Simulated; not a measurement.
# Single-point calculation of Li8Nb7SbO24 (part 1 of 2)

System: Li8Nb7SbO24 (defect cell, 40 atoms in the cell).
Method: DFT PBE, scalar-relativistic, plane waves, PAW, spin-polarised.

The structure derives from an entry of the Crystallography Open Database.

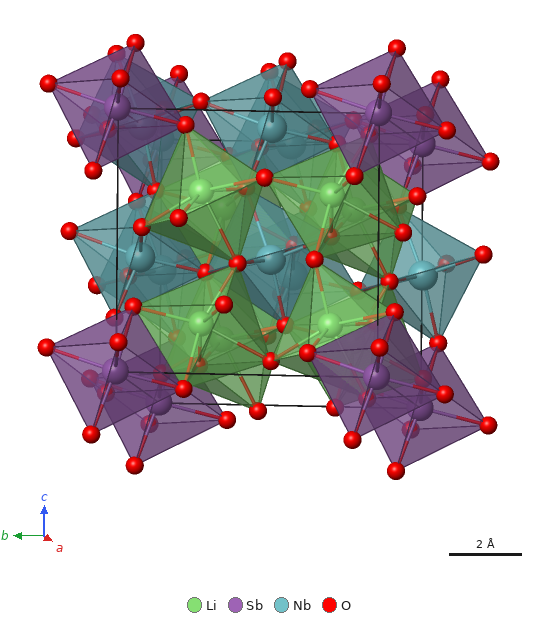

The input geometry (polyhedral view of the cell of the calculation, seen at an oblique angle; polyhedra are completed across the faces of the cell). An atom can appear more than once, as a periodic image.

Input file
```yaml
crystal:
  lattice:
    - [-5.1378, -2.96631, 4.499567]
    - [5.1378, -2.96631, 4.499567]
    - [0.0, 5.93262, 4.499567]
  atoms:
    - { symbol: Li, position: [0.2184791519, 0.2187921943, 0.2185861631] }
    - { symbol: Li, position: [0.715307958, 0.7160762379, 0.2140904238] }
    - { symbol: Li, position: [0.7158784326, 0.2143736818, 0.7153497374] }
    - { symbol: Li, position: [0.2139683416, 0.7156042665, 0.7159316932] }
    - { symbol: Li, position: [0.7124260829, 0.2141442032, 0.2146172644] }
    - { symbol: Li, position: [0.2143707322, 0.7128303322, 0.2138380664] }
    - { symbol: Li, position: [0.2137705986, 0.2146726364, 0.7126033258] }
    - { symbol: Li, position: [0.7119998888, 0.7122496019, 0.7120832134] }
    - { symbol: Sb, position: [0.0035256571, 0.0038737141, 0.0036464882] }
    - { symbol: Nb, position: [0.4925079112, 0.4932411965, -0.0064987534] }
    - { symbol: Nb, position: [0.4929373332, -0.0062667181, 0.4926614453] }
    - { symbol: Nb, position: [-0.0064971115, 0.4928676829, 0.4930052077] }
    - { symbol: Nb, position: [0.5027129502, -0.0093959237, -0.0055578396] }
    - { symbol: Nb, position: [-0.0056482505, 0.5029525548, -0.0096592662] }
    - { symbol: Nb, position: [-0.0096966789, -0.0053216579, 0.5027859847] }
    - { symbol: Nb, position: [0.4935911529, 0.4938674578, 0.4936476348] }
    - { symbol: O, position: [0.5814072454, 0.4506471394, 0.257142305] }
    - { symbol: O, position: [0.0812025844, 0.9491747104, 0.257979035] }
    - { symbol: O, position: [0.0829183403, 0.4508670004, 0.7575244638] }
    - { symbol: O, position: [0.5824244173, 0.9501602986, 0.7565337395] }
    - { symbol: O, position: [0.7574750516, 0.0831361341, 0.4506533088] }
    - { symbol: O, position: [0.2571154975, 0.5816882326, 0.4503409209] }
    - { symbol: O, position: [0.2578311077, 0.0814474021, 0.9490196111] }
    - { symbol: O, position: [0.7564210501, 0.5826385158, 0.9498944667] }
    - { symbol: O, position: [0.9488774841, 0.2581528517, 0.0813492864] }
    - { symbol: O, position: [0.4505192168, 0.7577457245, 0.0828190676] }
    - { symbol: O, position: [0.4502714856, 0.2574103547, 0.5814498664] }
    - { symbol: O, position: [0.9499008494, 0.7567322898, 0.5825095641] }
    - { symbol: O, position: [0.2570643276, 0.4511458572, 0.0828061006] }
    - { symbol: O, position: [0.7554945485, 0.9512589254, 0.0849599939] }
    - { symbol: O, position: [0.7572820204, 0.4505366539, 0.5827775737] }
    - { symbol: O, position: [0.2577126517, 0.9488713356, 0.5802443947] }
    - { symbol: O, position: [0.4508540502, 0.0830123742, 0.257171304] }
    - { symbol: O, position: [0.9485571946, 0.580400155, 0.2577946071] }
    - { symbol: O, position: [0.9509735901, 0.0852087986, 0.7556282713] }
    - { symbol: O, position: [0.4503099304, 0.5830333743, 0.7572688605] }
    - { symbol: O, position: [0.0827939048, 0.2573983107, 0.4509586703] }
    - { symbol: O, position: [0.5827661195, 0.7575307178, 0.4504190793] }
    - { symbol: O, position: [0.5800849147, 0.2580065906, 0.9486096523] }
    - { symbol: O, position: [0.0847328161, 0.7558085564, 0.9510542584] }
magnetization:
  spin_polarized: true
basis:
  ecutwfc: 420
  fft_grid_basis: typed
kpoints:
  mp_grid: { grid: [3, 3, 3] }
hamiltonian:
  xc: pbe
  pseudopotentials: { kind: paw }
scf:
  occupations: { method: gaussian, width: 0.05 }
  n_extra_bands: 15
output:
  forces: true
  stress: false
  eigenvalues: true
  bader: false
  write_density: false
  volumetric_format: npy
  populations: true
  band_densities:
    - { e_range: [-2.2, -1.59] }
    - { e_range: [1.59, 2.2] }
    - { e_range: [4.03, 4.19] }
  dos:
    e_range: [-30, 8]
    de: 0.02
    method: { smearing: { sigma: 0.03, scheme: gaussian } }
    projected: { site_lists: { Li: [Li], Nb: [Nb], O: [O], Sb: [Sb] } }
checkpoint:
  read: start.run
  write: ck
  compress: false
  write_wavefunctions: false
  write_every: 100000
```

Hardware: 4 threads of Intel Xeon (Granite Rapids), 32 GiB of memory available, shared host.

Launched with:
```bash
dft run input.yaml --threads 4 --pin off --max-ram 10240MiB --backend cpu --events-out ev --progress --plain --runs-dir out
```

Output
```
Warning: checkpoint.read: spin seed differs: saved 15dfe667999b…, current 742932df1470…; the loaded state replaces the seed-built initial guess (but the starting_ns of a DFT+U solve that opens without the state's occupation matrices), so the run may converge into the producing seed's basin, or, where the symmetry group that follows from this deck's starting moments and starting_ns does not hold the saved magnetisation, lose that magnetisation at its first build. Where atoms have moved since the state was saved, this difference can also decide whether moments are moved with them. A self-consistent run of this deck without the state starts from its starting moments and, under a DFT+U term, its starting_ns
scf.n_extra_bands = 15 over 137 filled bands (N_el = 274.0): the run solves 152 bands
Engine: dft, x86_64-unknown-linux-gnu
Pseudopotentials: kind: paw
Pseudopotential: Li, paw, valence charge 3, recommended cutoff 420 eV (normal), Li.paw
Pseudopotential: Sb, paw, valence charge 15, recommended cutoff 420 eV (normal), Sb.paw
Pseudopotential: Nb, paw, valence charge 13, recommended cutoff 420 eV (normal), Nb.paw
Pseudopotential: O, paw, valence charge 6, recommended cutoff 420 eV (normal), O.paw
Functional definition: PBE
  parameter kappa = 0.804
  parameter beta = 0.06672455060314922
  exchange = pbe_x(kappa = kappa, mu = beta*pi^2/3)
  correlation = pbe_c(beta = beta)
Crystal: 40 atoms, lattice volume = 411.449 Å³
Basis set: ecut = 420 eV, 8037 PW (Γ), exchange–correlation on 100×100×100 points (8 copies of the dense FFT grid, shifted against one another)
Bands: 152, of which v1, the nominal top of the filled ones, is band 137 counted from 1 (136 counted from 0)
Symmetry: 1 space group operations
Space group: P1 (ITA 1), of the structure as read, at distance tolerance 7.4e-5 Å
k-points: 14 of 27 (time reversal used)
Non-local potential: Li, projectors of the file, l = 0: 3, l = 1: 2, l = 2: 1
Non-local potential: Sb, projectors of the file, l = 0: 2, l = 1: 2, l = 2: 2, l = 3: 2
Non-local potential: Nb, projectors of the file, l = 0: 3, l = 1: 2, l = 2: 2, l = 3: 1
Non-local potential: O, projectors of the file, l = 0: 2, l = 1: 2, l = 2: 1
PAW form: soft (Blöchl's): semilocal exchange-correlation on the pseudo side does not see the compensation charge
PAW one-centre angular grid: Li, 110 points (default); XC on 64 Gauss nodes
PAW one-centre angular grid: Sb, 590 points (default); XC on 64 Gauss nodes
PAW one-centre angular grid: Nb, 590 points (default); XC on 64 Gauss nodes
PAW one-centre angular grid: O, 110 points (default); XC on 64 Gauss nodes
Initial density: read from a saved state, or passed on in memory by an earlier SCF of this step, an earlier step, the calling program or the single point that the run made first
Stability of the state it starts from, as read at its close in the collinear treatment: not read negative (Ritz values of 1 − χ₀K, real part plus size of imaginary part, from 1.0 to 1.0, by its mixing steps under no symmetry); its run was given moments
Initial wavefunctions: pseudopotential atomic-orbital guess
Functional: x = pbe(κ = 0.804, μ = 0.2195149727645171), c = pbe(β = 0.06672455060314922)
iter 1 solved again at ethr=2.84e-8 eV; its pass at ethr=3.10e-3 eV (dr2=7.78e-5 eV) is discarded
SCF iter   1: F=—  HF=-53644.744903 eV  |F-HF|=—  |Δ(HF+E_count)|=         —  Δρ=1.82e-6 (↑1.81e-6 ↓1.82e-6)  dr2=5.12e-8  dr2_m=1.70e-12  M=0.000 μB ∫|m|=0.000 μB  β_m=0.30  ethr=2.84e-8  ⟨swp⟩=4.0  Hψ=31172  notcnv=0
preconditioner: auto → Resta (q_TF=auto, 2.550 Å⁻¹)  ε∞=7.6  [insulator: Δε(μ)=3.207 eV  Ē_g=9.900 eV  σ=0.050 eV  W_gap=1.00  n_scr=110 (ndim 8)  ℏωp=25.4 eV  f_vac=0.015  D(μ)=0.00/eV (n_scr^D=0)  ε∞_Penn≈7.6]
spin=Collinear: Resta preconditioning applied to the charge; magnetization (m = ρ↑ − ρ↓) channel mixes plain (no charge-response kernel on spin).
SCF iter   2: F=-53644.744903 eV  HF=-53644.744903 eV  |F-HF|=3.40e-9  |Δ(HF+E_count)|=   2.71e-8  Δρ=7.35e-7 (↑7.27e-7 ↓7.35e-7)  dr2=1.03e-8  dr2_m=9.61e-13  M=0.000 μB ∫|m|=0.000 μB  ethr=1.87e-11  ⟨swp⟩=6.0  Hψ=15728  notcnv=0
SCF 1 converged in 2 iterations: F = -53644.744903 eV  dr2 = 1.03e-8
  greatest PAW one-centre occupation: 1.000 electrons in one spin orbital (limit 2), on the Li atom at site 2 (counted from 0), in its partial waves of l = 0
NSCF: frozen V_eff on 14 k-points
SCF converged after 2 iterations
Magnetization: 0.0000 μB (137.0000 up, 137.0000 down)
Absolute magnetization: 0.0000 μB (∫|ρ↑−ρ↓|, with the PAW one-centre terms)
Spin contamination: 0.0000 ħ² per cell (⟨S²⟩ above its minimum at these occupations)
Per-site moments (μB) at R_I (Å): [(1.81173717644243e-9, 0.8198104661891769), (1.7720311760859315e-9, 0.8190276739651652), (1.7724092172317662e-9, 0.8188889155031674), (1.7515501672680244e-9, 0.8190174538506043), (2.5100825397452038e-9, 0.8263086715907227), (2.5918636583274523e-9, 0.8265936503972461), (2.7072536798853585e-9, 0.8265998690398264), (3.864622275072137e-11, 0.828957365579671), (1.3842558750792013e-8, 0.8114674707714197), (-3.222226363985526e-9, 0.7751115190067813), (-1.8343725131059525e-9, 0.7750699542746302), (-3.0047137214270053e-10, 0.7750373690989022), (3.2873272210706076e-8, 0.7733086783873879), (3.233620799003431e-8, 0.7733536618588897), (3.165039941970104e-8, 0.7734026855730773), (-2.8531174695935204e-9, 0.77780946915292), (3.817821401965352e-9, 0.7778983555166521), (-9.510898722470707e-8, 0.8056750790508274), (-8.543876749067948e-9, 0.7740323571572724), (-8.54252209854873e-9, 0.7733086783873879), (-6.7069497431349136e-9, 0.7740007491559809), (2.437194729945349e-9, 0.7778710485739828), (-9.903716388603058e-8, 0.8057873371302384), (-7.536800766928506e-9, 0.7733536618588897), (-9.904664192162906e-8, 0.805734978537247), (-6.216738943347966e-9, 0.7740556627591099), (2.4937372356794994e-9, 0.77780946915292), (-5.0048610611717925e-9, 0.7734026855730773), (4.925716193256434e-9, 0.7755652686253569), (-7.590976159841295e-8, 0.8115317920029318), (2.800406958602538e-9, 0.778343362572582), (6.081313447998678e-9, 0.7750699542746302), (2.9679377206204684e-9, 0.7756663034682544), (5.989646373142719e-9, 0.7750373690989022), (-7.727344640657269e-8, 0.8114674707714197), (5.3122732786426814e-9, 0.7783149445438169), (5.432228398929386e-10, 0.7755965310024503), (7.039706517624415e-9, 0.7782908436921869), (7.161300722562966e-9, 0.7751115190067813), (-7.612140333694001e-8, 0.8115308691675356)]
Free energy (F): -53644.744903 eV
Harris-Foulkes:  -53644.744903 eV  (|F-HF|=3.40e-9)
Internal energy: -53644.744903 eV  (E = F + TS)
E sigma→0 (E₀):  -53644.744903 eV
Fermi energy:    9.290941 eV
--- Per-component energies (eV) ---
  E_band       = -1965.347048
  E_kinetic    = 7380.677134
  E_local      = -17193.822719  (includes V_loc(G=0)·N_el)
  E_nonlocal   = 2058.934888
  E_hartree    = 5988.362738
  E_xc         = -3238.934186
  E_vxc        = -3976.428925  (∫ρ·V_xc dr)
  E_paw        = -30052.044281  (= ΣΔE_a)
  E_vpaw       = -2211.493851  (= ΣTr[D̂ρ^β])
  E_aug_tail   = 0.059638  (compensation charges beyond the density's cutoff)
  E_ewald      = -18587.978115
  E_smearing   = -0.000000  (= −TS)
  E_closure    = 0.000000  (closes the sum)
  Σ components = -53644.744903   (vs F -53644.744903, Δ=0.00e0)
```

Time and hardware: the run behind this (40 atoms in its input, 2 SCF iterations) needed 3 min of wall time on 4 threads of Intel Xeon 6975P-C (Granite Rapids). The machine was shared, and the program was a development build.
